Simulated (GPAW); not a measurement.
# Cost against accuracy in the optics of BN, part 2 of 2

Aim: to see which settings the spectrum of BN depends on, and what each costs. The cell comes from an older database entry, whose edges can differ from later determinations, mostly by under a per cent.

GPAW 26.7.0; DFT, PBE, plane-wave PAW (GPAW data sets), scalar-relativistic, RPA, optical limit.

So far. Step 5 (Scissors of 3 eV): ε∞ goes from 4.50 to 3.86, at about the same cost with the bands' step included (this step alone took 9 s, against 9.1 s). Step 6 (ALDA kernel): ε∞ goes from 4.50 to 4.57 and the main peak stays at 11.3 eV, at about the same cost with the bands' step included (this step alone took 11 s, against 9.1 s).

The database entry behind the starting cell has ideal inner coordinates that were not refined, so it need not match the best structure at ambient conditions.

## (7) ALDA kernel with scissors of 0.5 eV (continued)

Level of this step: DFT, PBE, plane-wave PAW (GPAW data sets), scalar-relativistic, linear-response TDDFT with the ALDA kernel, optical limit (GPAW).

The Im ε, E ∥ x has structure finer than the step of the table below, so its rows give means over 1 eV, whole bins alone (the curve runs from 0 to 14.0 eV). Peaks (eV: height): base run 11.3: 14.2; ALDA kernel with scissors of 0.5 eV 11.8: 14.7.

The runs together, line E ∥ x. Table of Im ε, E ∥ x by photon energy; means over each step:

| photon energy (eV) | base run | ALDA kernel with scissors of 0.5 eV |
| --- | --- | --- |
| 1 | 0.00516 | 0.00472 |
| 2 | 0.0108 | 0.00983 |
| 3 | 0.0175 | 0.0158 |
| 4 | 0.0261 | 0.0234 |
| 5 | 0.0382 | 0.0337 |
| 6 | 0.0573 | 0.0493 |
| 7 | 0.0924 | 0.0757 |
| 8 | 0.196 | 0.132 |
| 9 | 0.983 | 0.467 |
| 10 | 4.88 | 2.33 |
| 11 | 12.2 | 9.84 |
| 12 | 10.8 | 12.5 |
| 13 | 7.76 | 9.40 |

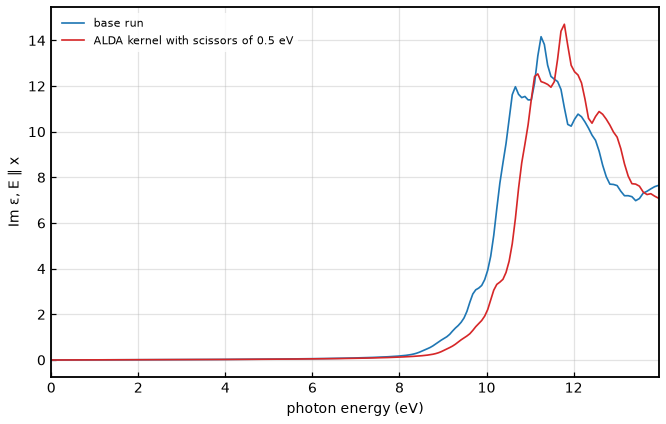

Im ε, E ∥ x against photon energy.

ε∞ goes from 4.50 to 4.44 and the main peak goes from 11.3 to 11.8 eV, at about the same cost with the bands' step included (this step alone took 11 s, against 9.1 s). Kernel and scissors change together here, so their effects are mixed.

## (8) ALDA kernel with scissors of 1 eV

Input file df.py:

```python
from gpaw.response.df import DielectricFunction

df = DielectricFunction('full.gpw', frequencies={'type': 'nonlinear', 'domega0': 0.03, 'omega2': 8},
                        ecut=70,
                        eta=0.12,
                        nbands=24,
                        eshift=1,
                        txt='df.txt')
for direction in ['x', 'z']:
    df.get_dielectric_function(xc='ALDA', direction=direction, filename=f'df_{direction}.csv')
```

On the command line:

```console
> OMP_NUM_THREADS=1 python df.py
```

Numbers of over 12 decimals in the logs are rounded to 6 here.

What it wrote:

```text
Using integrator: PointIntegrator
NonLinearFrequencyDescriptor(from 0.000 to 57.539 eV, 483 points)
Nonperiodic BCs:  [False False False]
Using integrator: PointIntegrator
NonLinearFrequencyDescriptor(from 0.000 to 57.539 eV, 483 points)
Nonperiodic BCs:  [False False False]

Calculating chi0 body with:
    Ground state adapter containing:
    Number of spins: 1
    Number of kpoints: 1800
    Number of irreducible kpoints: 192
    Number of completely occupied states: 8
    Number of partially occupied states: 8

    Linear response parametrization:
    q_c: [0.0, 0.0, 0.0]
[...]
Calculating chi0 optical extensions with:
    Ground state adapter containing:
    Number of spins: 1
    Number of kpoints: 1800
    Number of irreducible kpoints: 192
    Number of completely occupied states: 8
    Number of partially occupied states: 8

    Linear response parametrization:
    Number of frequency points: 483
    Planewave cutoff: 70.0
    Number of bands: 24
    Number of planewaves: 35
    Broadening (eta): 0.12
Integrating chi0 head and wings.

Symmetries of q_c:
    Direct symmetries (Uq -> q): 6
    Indirect symmetries (TUq -> q): 6
In total 12 allowed symmetries.

192 groups of equivalent kpoints. 89.333333% reduction.

Integral kind: spectral function wings
```

It took 11 s on 1 thread of Arm Neoverse V1, shared host; peak memory 0.3 GiB.

Read-outs, printed or worked out from the files:

```
electronic dielectric constant ε∞, mean over x, y and z (by symmetry where fewer were run) : 4.315
main peak of Im epsilon, first axis                                                        : 12.26 eV
```

The Im ε, E ∥ x has structure finer than the step of the table below, so its rows give means over 1 eV, whole bins alone (the curve runs from 0 to 14.0 eV). Peaks (eV: height): base run 11.3: 14.2; ALDA kernel with scissors of 1 eV 12.3: 14.8.

The runs together, line E ∥ x. Table of Im ε, E ∥ x by photon energy; means over each step:

```
photon energy (eV)  base run  ALDA kernel with scissors of 1 eV
                 1   0.00516                            0.00419
                 2    0.0108                            0.00870
                 3    0.0175                             0.0139
                 4    0.0261                             0.0204
                 5    0.0382                             0.0289
                 6    0.0573                             0.0414
                 7    0.0924                             0.0612
                 8     0.196                             0.0980
                 9     0.983                              0.209
                10      4.88                               1.07
                11      12.2                               5.39
                12      10.8                               12.8
                13      7.76                               11.0
```

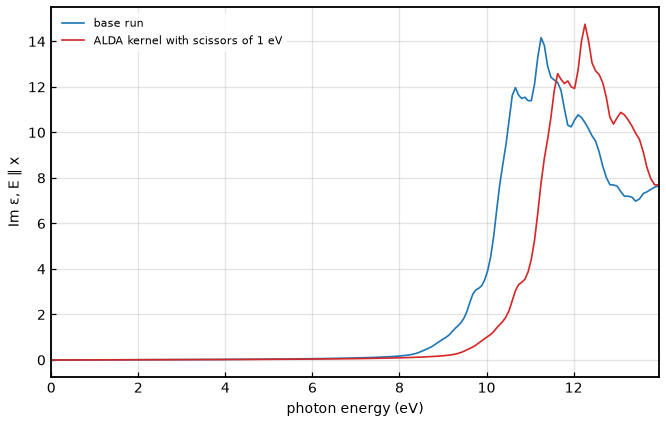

Im ε, E ∥ x, plotted against photon energy.

ε∞ goes from 4.50 to 4.32 and the main peak goes from 11.3 to 12.3 eV, at about the same cost with the bands' step included (this step alone took 11 s, against 9.1 s). Kernel and scissors change together here, so their effects are mixed.

## (9) The ladder

Times include the step that made the bands; memory is that of the last step alone.

Times are for 1 thread of Arm Neoverse V1, shared host. The runs compared:

```
no.                                  run  electronic dielectric constant ε∞, mean over x, y and z (by symmetry where fewer were run)  time  memory (GiB)
  1             dielectric function, RPA                                                                                       4.500  68 s          0.23
  2                     scissors of 2 eV                                                                                       4.041  68 s          0.23
  3                     scissors of 3 eV                                                                                       3.855  68 s          0.23
  4                          ALDA kernel                                                                                       4.571  70 s           0.3
  5  ALDA kernel with scissors of 0.5 eV                                                                                       4.438  70 s           0.3
  6    ALDA kernel with scissors of 1 eV                                                                                       4.315  70 s           0.3
```

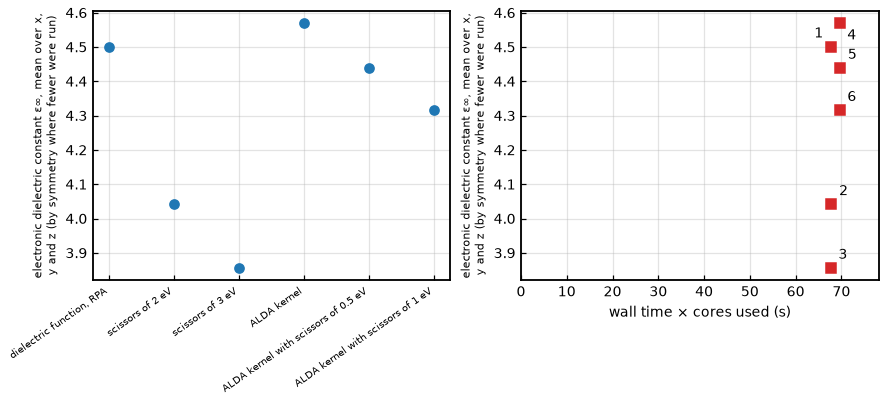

The series as plots; the last panel sets the first result against cost, with the runs numbered as in the table.

## (10) Outcome

* electronic dielectric constant ε∞, mean over x, y and z (by symmetry where fewer were run) (RPA): 4.50
* main peak of Im epsilon, first axis: 11.3 eV

In words: ε∞ moves most in “scissors of 3 eV” (-14 %), “scissors of 2 eV” (-10 %) and “ALDA kernel with scissors of 1 eV” (-4 %). On the mesh the gap is 5.19 eV and the least direct gap 8.33 eV, so on this mesh the band edges lie at different points. Across the runs of step 9 the electronic dielectric constant ε∞, mean over x, y and z (by symmetry where fewer were run) runs from 3.86 (scissors of 3 eV) to 4.57 (ALDA kernel). In the base spectrum excitons and phonon-assisted transitions are missing; PBE gaps are as a rule too small, which pulls the onset down and ε∞ up. The sum runs over mesh points, so small or evenly spaced maxima can still be ripples of the mesh.

[Machine, clock and banner lines and Python warnings are left out of the logs.]

[Logs are printed without paths, hosts, clocks, repeated set-up lines and the standing remarks that a program may print on its own settings, such as how far it seeks lower states.]

[Hosts, paths, dates, database ids (printed as entryN), source tags and the programs' standing remarks are cut or masked in the printed files.]
